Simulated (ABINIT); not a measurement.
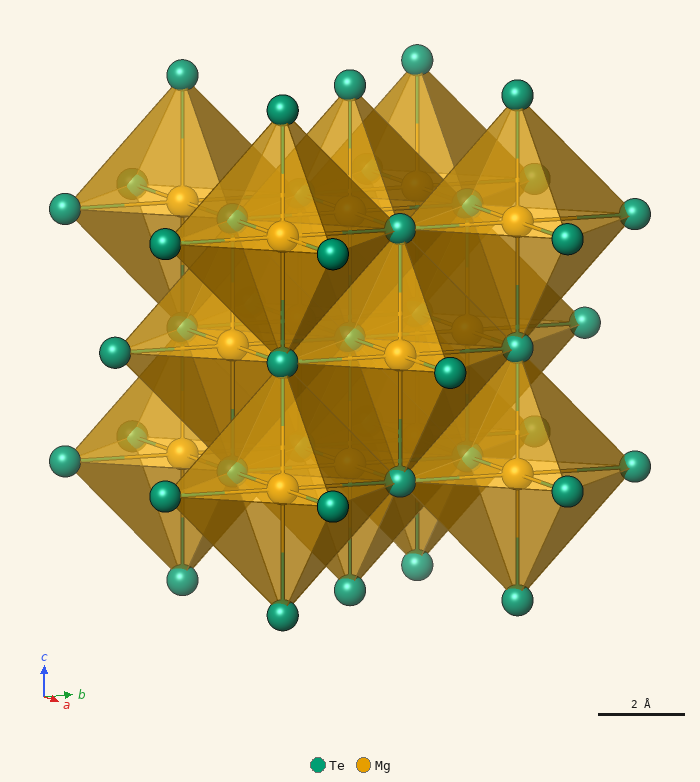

**Figure 1.** The input geometry (polyhedral view of the cell 4 times as large as that of the calculation, set on its symmetry axes, seen slightly off an axis; polyhedra are completed across the faces of the cell).

# Run report: MgTe, phonon calculation (part 1 of 3)

The run: phonon calculation of MgTe (Fm-3m, 2 atoms in the cell). Method and program: Kohn-Sham DFT of a periodic cell, PBE, JTH PAW PBE v2.0, no spin polarisation (ABINIT 10.8.3).

The structure derives from a Materials Project entry.

### Input
```
# Datasets
ndtset 3

# Pseudopotentials
pp_dirpath "./"
pseudos "Te.GGA_PBE-JTH.xml, Mg.GGA_PBE-JTH.xml"

# Structure
acell 3*1.0
rprim
     0.0000000000     5.6170128999     5.6170128999
     5.6170128999     0.0000000000     5.6170128999
     5.6170128999     5.6170128999     0.0000000000
ntypat 2
znucl 52 12
natom 2
typat 1 2
xred
            1/2            1/2            1/2
            0.0            0.0            0.0

# Plane-wave basis
ecut 14.0
pawecutdg 28.0
pawxcdev 0

# k points
ngkpt 4 4 4
nshiftk 4
shiftk
     0.5000000000     0.5000000000     0.5000000000
     0.5000000000     0.0000000000     0.0000000000
     0.0000000000     0.5000000000     0.0000000000
     0.0000000000     0.0000000000     0.5000000000

# Exchange and correlation
ixc 11

# Bands and occupations
nband 8
occopt 1

# SCF cycle
nstep 80
diemac 6.0

# Output
prteig 0
prtebands 0
prtwf 0
prtden 0
prtpot 0

# Dataset 1: ground state
kptopt1 1
tolvrs1 1.0e-11
prtwf1 1
tolwfr1 1.0e-15

# Dataset 2: derivatives of the wave functions by k
iscf2 -3
rfelfd2 2
rfdir2 1 1 1
getwfk2 1
kptopt2 2
nqpt2 1
qpt2 0.0 0.0 0.0
tolwfr2 1.0e-18
prtwf2 1

# Dataset 3: response at q = 0 to electric field, atomic displacements
rfelfd3 3
rfphon3 1
rfatpol3 1 2
rfdir3 1 1 1
getwfk3 1
getddk3 2
kptopt3 2
nqpt3 1
qpt3 0.0 0.0 0.0
tolvrs3 1.0e-8
```

### File mrgddb.in
```
merged_DDB
MgTe
2
runo_DS1_DDB
runo_DS3_DDB
```

### File anaddb.abi
```
ddb_filepath "merged_DDB"
output_file "anaddb.abo"
outdata_prefix "ana"
asr 1
chneut 1
dipdip 1
dieflag 1
enunit 0
nfreq 1
frmin 0.0
frmax 0.0
eivec 1
nph1l 1
qph1l 0.0 0.0 0.0 1.0
nph2l 3
qph2l
  1.0 0.0 0.0 0.0
  0.0 1.0 0.0 0.0
  0.0 0.0 1.0 0.0
```

Hardware: 1 thread of AMD EPYC (Zen 3), 64 GiB of memory available, shared host.

Command:
```bash
abinit run.abi > log 2>&1
mrgddb < mrgddb.in > mrgddb.log 2>&1
anaddb anaddb.abi > anaddb.log 2>&1
```

### What the program printed
```
.Version 10.8.3 of ABINIT
 DATASET    1 : space group Fm -3 m (#225); Bravais cF (face-center cubic)
================================================================================
 Values of the parameters that define the memory need for DATASET  1.
     intxc =       0    ionmov =       0      iscf =      17    lmnmax =       8
     lnmax =       4     mgfft =      30  mpssoang =       2    mqgrid =    3001
     natom =       2  nloc_mem =       2    nspden =       1   nspinor =       1
    nsppol =       1      nsym =      48    n1xccc =       1    ntypat =       2
    occopt =       1   xclevel =       2
       mpw =         905          nfft =       27000          nkpt =          10
 PAW method is used; the additional fine FFT grid is defined by:
   mgfftf=        40    nfftf =     64000
================================================================================
================================================================================

 DATASET    2 : space group Fm -3 m (#225); Bravais cF (face-center cubic)
================================================================================
 Values of the parameters that define the memory need for DATASET  2 (RF).
     intxc =       0      iscf =      -3    lmnmax =       8     lnmax =       4
     mgfft =      30  mpssoang =       2    mqgrid =    3001     natom =       2
  nloc_mem =       2    nspden =       1   nspinor =       1    nsppol =       1
      nsym =      48    n1xccc =       1    ntypat =       2    occopt =       1
   xclevel =       2
      nfft =       27000          nkpt =         128
================================================================================
================================================================================

 DATASET    3 : space group Fm -3 m (#225); Bravais cF (face-center cubic)
================================================================================
 Values of the parameters that define the memory need for DATASET  3 (RF).
     intxc =       0      iscf =       7    lmnmax =       8     lnmax =       4
     mgfft =      30  mpssoang =       2    mqgrid =    3001     natom =       2
  nloc_mem =       2    nspden =       1   nspinor =       1    nsppol =       1
      nsym =      48    n1xccc =       1    ntypat =       2    occopt =       1
   xclevel =       2
      nfft =       27000          nkpt =         128
================================================================================
================================================================================

--------------------------------------------------------------------------------
------------- Echo of variables that govern the present computation ------------
--------------------------------------------------------------------------------
 -outvars: echo values of preprocessed input variables --------
            acell      1.0000000000E+00  1.0000000000E+00  1.0000000000E+00 Bohr
              amu      1.27600000E+02  2.43050000E+01
           diemac      6.00000000E+00
             ecut      1.40000000E+01 Hartree
           getddk1          0
           getddk2          0
           getddk3          2
           getwfk1          0
           getwfk2          1
           getwfk3          1
             iscf1         17
             iscf2         -3
             iscf3          7
              ixc          11
           jdtset        1    2    3
                       outvar_i_n : Printing only first  50 k-points.
           kptopt1          1
           kptopt2          2
           kptopt3          2
         kptrlatt        4   -4    4     -4    4    4     -4   -4    4
          kptrlen      4.49361032E+01
            natom           2
            nband1          8
            nband2          8
            nband3          8
           ndtset           3
            ngfft          30      30      30
          ngfftdg          40      40      40
             nkpt1         10
             nkpt2        128
             nkpt3        128
             nqpt1          0
             nqpt2          1
             nqpt3          1
            nstep          80
             nsym          48
           ntypat           2
        optdriver1          0
        optdriver2          1
        optdriver3          1
        pawecutdg      2.80000000E+01 Hartree
         pawxcdev           0
           prtden           0
        prtebands           0
           prteig           0
            prtwf1          1
            prtwf2          1
            prtwf3          0
           rfelfd1          0
           rfelfd2          2
           rfelfd3          3
           rfphon1          0
           rfphon2          0
           rfphon3          1
            rprim      0.0000000000E+00  5.6170128999E+00  5.6170128999E+00
                       5.6170128999E+00  0.0000000000E+00  5.6170128999E+00
                       5.6170128999E+00  5.6170128999E+00  0.0000000000E+00
           shiftk      5.00000000E-01  5.00000000E-01  5.00000000E-01
          spgroup         225
           tolvrs1     1.00000000E-11
           tolvrs2     0.00000000E+00
           tolvrs3     1.00000000E-08
           tolwfr1     1.00000000E-15
           tolwfr2     1.00000000E-18
           tolwfr3     0.00000000E+00
            typat      1  2
           useylm           1
                       outvars : Printing only first  50 k-points.
           xangst      2.9723952180E+00  2.9723952180E+00  2.9723952180E+00
                       0.0000000000E+00  0.0000000000E+00  0.0000000000E+00
            xcart      5.6170128999E+00  5.6170128999E+00  5.6170128999E+00
                       0.0000000000E+00  0.0000000000E+00  0.0000000000E+00
             xred      5.0000000000E-01  5.0000000000E-01  5.0000000000E-01
                       0.0000000000E+00  0.0000000000E+00  0.0000000000E+00
            znucl       52.00000   12.00000

================================================================================

 chkinp: Checking input parameters for consistency, jdtset=   1.

 chkinp: Checking input parameters for consistency, jdtset=   2.

 chkinp: Checking input parameters for consistency, jdtset=   3.

================================================================================
== DATASET  1 ==================================================================

--- !DatasetInfo
iteration_state: {dtset: 1, }
dimensions: {natom: 2, nkpt: 10, mband: 8, nsppol: 1, nspinor: 1, nspden: 1, mpw: 905, }
cutoff_energies: {ecut:  14.0, pawecutdg:  28.0, }
electrons: {nelect:   1.60000000E+01, charge:   0.00000000E+00, occopt:   1.00000000E+00, tsmear:   1.00000000E-02, }
meta: {optdriver: 0, ionmov: 0, optcell: 0, iscf: 17, paral_kgb: 0, }
...

 Exchange-correlation functional for the present dataset will be:
  GGA: Perdew-Burke-Ernzerhof functional - ixc=11
  J.P.Perdew, K.Burke, M.Ernzerhof, PRL 77, 3865 (1996)

 Real(R)+Recip(G) space primitive vectors, cartesian coordinates (Bohr,Bohr^-1):
 R(1)=  0.0000000  5.6170129  5.6170129  G(1)= -0.0890153  0.0890153  0.0890153
 R(2)=  5.6170129  0.0000000  5.6170129  G(2)=  0.0890153 -0.0890153  0.0890153
 R(3)=  5.6170129  5.6170129  0.0000000  G(3)=  0.0890153  0.0890153 -0.0890153
 Unit cell volume ucvol=  3.5444288E+02 bohr^3
 Angles (23,13,12)=  6.00000000E+01  6.00000000E+01  6.00000000E+01 degrees

 Coarse grid specifications (used for wave-functions):

 getcut: wavevector=  0.0000  0.0000  0.0000  ngfft=  30  30  30
         ecut(hartree)=     14.000   => boxcut(ratio)=   2.24468

 getcut : COMMENT -
  Note that boxcut > 2.2 ; recall that boxcut=Gcut(box)/Gcut(sphere) = 2
  is sufficient for exact treatment of convolution.
  Such a large boxcut is a waste : you could raise ecut
  e.g. ecut=   17.635000 Hartrees makes boxcut=2

 Fine grid specifications (used for densities):

 getcut: wavevector=  0.0000  0.0000  0.0000  ngfft=  40  40  40
         ecut(hartree)=     28.000   => boxcut(ratio)=   2.11395

--- Pseudopotential description ------------------------------------------------
- pspini: atom type   1  psp file is ./Te.GGA_PBE-JTH.xml
 Pseudopotential format is: paw10
 basis_size (lnmax)=  4 (lmn_size=  8), orbitals=   0   0   1   1
 Spheres core radius: rc_sph= 2.31107438
 Shapefunction is SIN type: shapef(r)=[sin(pi*r/rshp)/(pi*r/rshp)]**2
 Radius for shape functions =  2.10488624
 Compensation charge density is not taken into account in XC energy/potential

- pspini: atom type   2  psp file is ./Mg.GGA_PBE-JTH.xml
 Pseudopotential format is: paw10
 basis_size (lnmax)=  4 (lmn_size=  8), orbitals=   0   0   1   1
 Spheres core radius: rc_sph= 1.90157919
 Shapefunction is SIN type: shapef(r)=[sin(pi*r/rshp)/(pi*r/rshp)]**2
 Radius for shape functions =  1.70710089
 Compensation charge density is not taken into account in XC energy/potential

   1.94823042E+03                                ecore*ucvol(ha*bohr**3)
--------------------------------------------------------------------------------

================================================================================

--- !BeginCycle
iteration_state: {dtset: 1, }
solver: {iscf: 17, nstep: 80, nline: 4, wfoptalg: 10, }
tolerances: {tolwfr: 1.00E-15, tolvrs: 1.00E-11, }
...

     iter   Etot(hartree)      deltaE(h)  residm     nres2
 ETOT  1  -70.446868770136    -7.045E+01 6.948E+00 3.179E-01
 ETOT  2  -71.963836108383    -1.517E+00 2.813E-03 9.463E-01
 ETOT  3  -71.958803542041     5.033E-03 4.374E-05 5.052E-01
 ETOT  4  -71.953629415313     5.174E-03 5.850E-05 1.088E-02
 ETOT  5  -71.953694926763    -6.551E-05 3.322E-06 1.990E-03
 ETOT  6  -71.953675906809     1.902E-05 1.628E-07 2.694E-04
 ETOT  7  -71.953673000154     2.907E-06 5.727E-08 1.119E-06
 ETOT  8  -71.953673028308    -2.815E-08 5.979E-10 8.348E-07
 ETOT  9  -71.953673021636     6.672E-09 1.249E-10 5.650E-09
 ETOT 10  -71.953673021709    -7.238E-11 1.743E-12 3.672E-10
 ETOT 11  -71.953673021677     3.183E-11 4.914E-14 3.900E-11
 ETOT 12  -71.953673021691    -1.431E-11 1.896E-14 2.920E-12
 ETOT 13  -71.953673021690     9.237E-13 9.589E-16 1.356E-13

 At SCF step   13  max residual=  9.59E-16 < tolwfr=  1.00E-15 AND nres2   =  1.36E-13 < tolvrs=  1.00E-11 =>converged.

 Cartesian components of stress tensor (hartree/bohr^3)
  sigma(1 1)= -1.87850104E-05  sigma(3 2)=  0.00000000E+00
  sigma(2 2)= -1.87850104E-05  sigma(3 1)=  0.00000000E+00
  sigma(3 3)= -1.87850104E-05  sigma(2 1)=  0.00000000E+00
```

Time and hardware: the PBE phonon run behind this needed 3.5 min of wall time on one thread of AMD EPYC 7R43 (Zen 3). The machine was shared, so the time is rough.
